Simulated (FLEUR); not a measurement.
# Energy of Ga along an even scaling of the cell

System: Ga (I4/mmm, 1 atom in the cell).
Method: Kohn-Sham DFT of a periodic cell, PBE, all-electron, no spin polarisation (FLEUR MaX-R8.1 (later development tree)).

The 7 runs differ only in the geometry, by an even scaling of the cell at fixed fractional positions. The structure derives from a Materials Project entry.

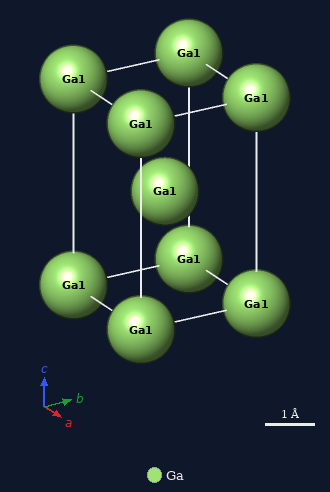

Figure 1. The structure of run 4 (spheres-only view of the cell 2 times as large as that of the calculation, set on its symmetry axes, seen at an oblique angle; atoms are numbered from 1 in the order of the input).

**Input of run 4**
```
<?xml version="1.0" encoding="UTF-8" standalone="no"?>
<fleurInput fleurInputVersion="0.39">
   <comment>
      Ga                                                                                                  
   </comment>
   <calculationSetup>
      <cutoffs Kmax="3.8" Gmax="11.8" GmaxXC="11.8" numbands="0"/>
      <scfLoop itmax="60" minDistance="0.00001" maxIterBroyd="15" imix="Anderson" alpha="0.05" precondParam="0.0" spinf="2.0" sdNocoIR="T"/>
      <coreElectrons ctail="T" frcor="F" kcrel="0" coretail_lmax="0"/>
      <xcFunctional name="pbe" relativisticCorrections="F"/>
      <magnetism jspins="1"/>
      <soc l_soc="F" theta="0.0" phi="0.0" spav="F"/>
      <expertModes spex="0" secvar="F"/>
      <geometryOptimization l_f="T" forcealpha="1.0" forcemix="BFGS" epsdisp="0.0005" epsforce="0.0002"/>
      <ldaU l_linMix="F" mixParam="0.05" spinf="1.0"/>
   </calculationSetup>
   <cell>
      <bzIntegration valenceElectrons="21.0" mode="hist" fermiSmearingEnergy="0.00183747">
         <kPointListSelection listName="default-1"/>
         <!-- k-points included here -->
         <xi:include xmlns:xi="http://www.w3.org/2001/XInclude" href="kpts.xml"> </xi:include>
      </bzIntegration>
      <!-- symmetry operations included here -->
      <xi:include xmlns:xi="http://www.w3.org/2001/XInclude" href="sym.xml"> </xi:include>
      <bulkLattice scale="1.0">
         <bravaisMatrix>
            <row-1>   -2.6161344272909099     2.6161344272909099     4.3675800636322890</row-1>
            <row-2>    2.6161344272909099    -2.6161344272909099     4.3675800636322890</row-2>
            <row-3>    2.6161344272909099     2.6161344272909099    -4.3675800636322890</row-3>
         </bravaisMatrix>
      </bulkLattice>
   </cell>
   <atomSpecies>
      <species name="Gallium (Ga)" element="Ga" atomicNumber="31">
         <mtSphere radius="2.37" gridPoints="801" logIncrement="0.015"/>
         <atomicCutoffs lmax="10" lnonsphr="8"/>
         <electronConfig flipSpins="F">
            <coreConfig>(1s1/2) (2s1/2) (2p1/2) (2p3/2)</coreConfig>
            <valenceConfig>(3s1/2) (3p1/2) (3p3/2) (4s1/2) (3d3/2) (3d5/2) (4p1/2) (4p3/2)</valenceConfig>
            <stateOccupation state="(4p1/2)" spinUp="0.166667" spinDown="0.166667"/>
            <stateOccupation state="(4p3/2)" spinUp="0.333333" spinDown="0.333333"/>
         </electronConfig>
         <energyParameters s="4" p="4" d="3" f="4"/>
         <lo type="SCLO" l="0" n="3" eDeriv="0"/>
         <lo type="SCLO" l="1" n="3" eDeriv="0"/>
         <lo type="SCLO" l="1" n="3" eDeriv="1"/>
         <lo type="HELO" l="2" n="4" eDeriv="0"/>
         <lo type="HELO" l="2" n="4" eDeriv="1"/>
         <lo type="SCLO" l="3" n="4" eDeriv="2"/>
      </species>
   </atomSpecies>
   <atomGroups>
      <atomGroup species="Gallium (Ga)">
         <relPos label="                   1">.0000000000 .0000000000 .0000000000</relPos>
         <force calculate="T" relaxXYZ="TTT"/>
      </atomGroup>
   </atomGroups>
   <output dos="F" band="F" slice="F">
      <checks vchk="F" cdinf="F"/>
      <bandDOS minEnergy="-.5*Htr" maxEnergy="0.5*Htr" sigma="0.015" storeEVData="T"/>
      <vacuumDOS vacdos="F" integ="F" star="F" nstars="0" locx1="0.0" locy1="0.0" locx2="0.0" locy2="0.0" nstm="0" tworkf="0.0"/>
      <unfoldingBand unfoldBand="F" supercellX="1" supercellY="1" supercellZ="1"/>
      <plotting iplot="0" polar="F">
         <plot TwoD="T" vec1="  1.0  0.0  0.0" vec2="  0.0  1.0  0.0" vec3="  0.0  0.0  1.0" zero="  0.0  0.0  0.0" file="plot"/>
      </plotting>
      <chargeDensitySlicing numkpt="0" minEigenval="0.0" maxEigenval="0.0" nnne="0" pallst="F"/>
      <specialOutput eonly="F"/>
      <moessbauerParams electricFieldGradient="T" isomerShift="T" coreHyperfine="T" valenceHyperfine="T"/>
      <magneticCircularDichroism mcd="F" energyLo="-10.0" energyUp="0.0"/>
   </output>
  <!-- We include the file relax.xml here to enable relaxations (see documentation) -->
  <xi:include xmlns:xi="http://www.w3.org/2001/XInclude" href="relax.xml"> <xi:fallback/> </xi:include>
</fleurInput>
```

Command:
```bash
inpgen -f crystal.txt -profile fastHighL; fleur_MPI
```

Lattice vectors (Å) and fractional positions of run 4:
```
  -1.384399    1.384399    2.311224
   1.384399   -1.384399    2.311224
   1.384399    1.384399   -2.311224
Ga  0.000000  0.000000  0.000000
```

Run 3 has the same physical settings and fractional positions; its lattice vectors (Å) are:
```
  -1.375107    1.375107    2.295712
   1.375107   -1.375107    2.295712
   1.375107    1.375107   -2.295712
```

**Results, with one run withheld**

| run | volume per atom (Å³) | free energy per atom, from the lowest run given (meV) |
| --- | --- | --- |
| 1 | 16.655 | 49.20 |
| 2 | 17.010 | 32.72 |
| 3 | 17.364 | ? |
| 4 | 17.718 | 11.04 |
| 5 | 18.073 | 4.73 |
| 6 | 18.427 | 1.13 |
| 7 | 18.781 | 0.00 |

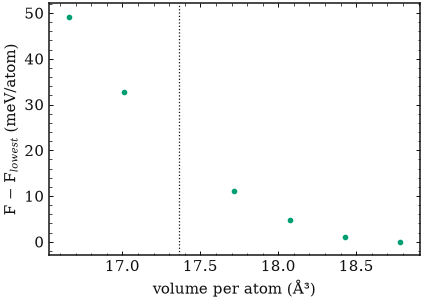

Figure 2. Free energy per atom of the runs given; the dotted line marks run 3.

Estimate the energy of run 3 from the others.

A cubic polynomial in V^(−2/3) (the Birch–Murnaghan form), fitted to the 6 runs given, misses them by at most 0.06 meV per atom. With x = V^(−2/3) − 0.14696 Å⁻², it reads F = 10.296 + 3782.4 x + 3.545e+05 x² + 1.4606e+06 x³ (meV per atom). At run 3 it gives 20.19 meV per atom, and the run itself gives 20.21. The fit has no minimum inside this range.

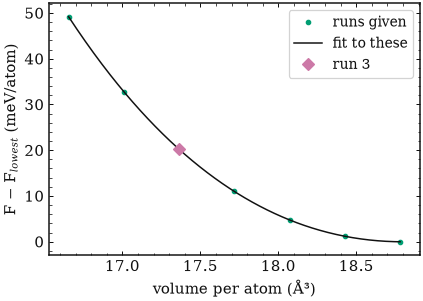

Figure 3. The fit and the withheld run.

**Output (run 3)**
```
Welcome to FLEUR        (www.flapw.de)
      MaX-Release 8.1          (www.max-centre.eu)

 ========== k-point set info ==========
 Selected k-point list: default-1
 k-point list type: mesh
 13 x 13 x 13
 Number of k points: 196

 ------------Calculation Setup---------------------------
 Number of MPI-tasks      :            1
 Number of PE/node        :            1
 Number of OMP-threads    :            1
 Most efficient MPI parallelization for:
           1           2           4           7          14          28          49          98         196
 Additional eigenvalue parallelization possible
 Number of basis functions:          159
 Approximate size of matrices (H+S) per k-point:         0.000 GB
 --------------------------------------------------------

 Iteration:     1   Distance:       4.89119915 me/bohr^3

 Iteration:     2   Distance:       4.33581830 me/bohr^3

 Iteration:     3   Distance:       2.23516023 me/bohr^3

 Iteration:     4   Distance:       0.39867783 me/bohr^3

 Iteration:     5   Distance:       0.59802215 me/bohr^3

 Iteration:     6   Distance:       0.06548461 me/bohr^3

 Iteration:     7   Distance:       0.05298633 me/bohr^3

 Iteration:     8   Distance:       0.00299648 me/bohr^3

 Iteration:     9   Distance:       0.00258043 me/bohr^3

 Iteration:    10   Distance:       0.00010784 me/bohr^3

 Iteration:    11   Distance:       0.00001277 me/bohr^3

 Iteration:    12   Distance:       0.00004141 me/bohr^3

 Iteration:    13   Distance:       0.00000184 me/bohr^3

 ********************************************************************
 Run finished successfully
 Stop message:
   all done
 ********************************************************************
```

Wall-clock times: PBE equation of state (6 runs), 25 to 27 s each; PBE single point, 66 s. They ran on one thread of Arm Neoverse V1. The times give a sense of scale, and aren't a controlled comparison. The hosts were shared, so the times are rough.
